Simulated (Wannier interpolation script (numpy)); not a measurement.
# Spin Hall conductivity of Hg by two programs

Hg, hexagonal, space group P6₃/mmc (No. 194); a = 3.462 Å and c = 5.488 Å. The same cell went through two programs with PBE and spin–orbit coupling: the unnamed code with PAW potentials and a cutoff of 420 eV, Quantum ESPRESSO with norm-conserving potentials and 762 eV. Both sets of Wannier functions (5 × 5 × 3 k-points) were summed by one script, so the plot compares the states and their Wannier functions, not the sum. In σ^z_xy the upper letter is the direction of the spin, the lower ones those of current and field. The unit, (ħ/e) S/cm, gives half the numbers of ħ/2e. Here x lies along a and z along c.

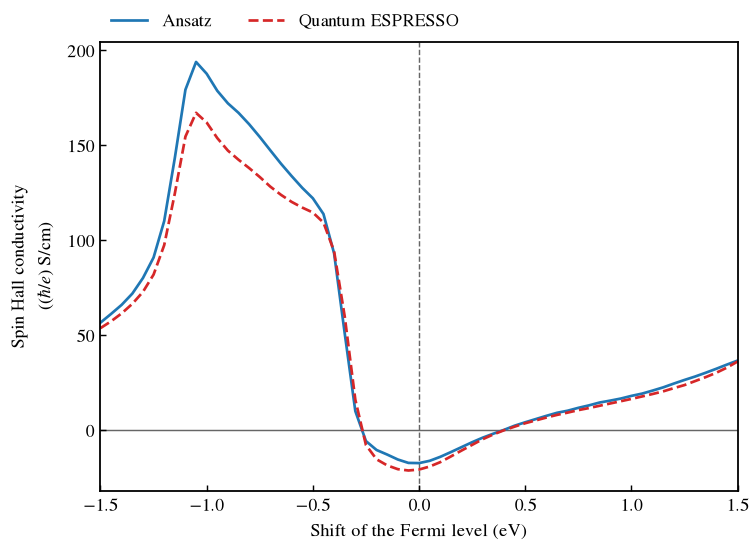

At the Fermi level the spin Hall conductivity σ^z_xy is −17 with the unnamed code and −21 (ħ/e) S/cm with Quantum ESPRESSO. Over the range shown the curves lie at most 27 (ħ/e) S/cm apart, at −1.05 eV, or 14 % of the largest value. The sum holds the intrinsic contribution only, without scattering. Whether Hg takes this structure at room conditions isn't tested here.

The underlying crystal structure is not the ambient form of Hg, or its cell was measured under non-ambient conditions.

Unless a measurement is named, the values are calculated.

Measured cost of this study's runs, whether or not they are used above (PBE, spin-orbit, Hg, 2 atoms), on shared hosts:

| program | run | k-mesh | cutoff | hardware | wall time |
| --- | --- | --- | --- | --- | --- |
| Wannier interpolation script | sums over meshes up to 80×80×48 | 5×5×3 | 420 eV | 2 threads of Arm Neoverse V2 | 72 s |
| Quantum ESPRESSO's pw.x | SCF | 7×7×4 | 761.9 eV | 2 MPI ranks of Arm Neoverse V2 | 42 s |
| Quantum ESPRESSO's pw.x | states at fixed density | 5×5×3 | 761.9 eV | 2 MPI ranks of Arm Neoverse V2 | 3.4 min |
| Wannier interpolation script | sums over meshes up to 80×80×48 | 5×5×3 | 761.9 eV | 2 threads of Arm Neoverse V2 | 53 s |

Each time is that of one step. Some steps read the files of earlier runs, which need not all be listed here.
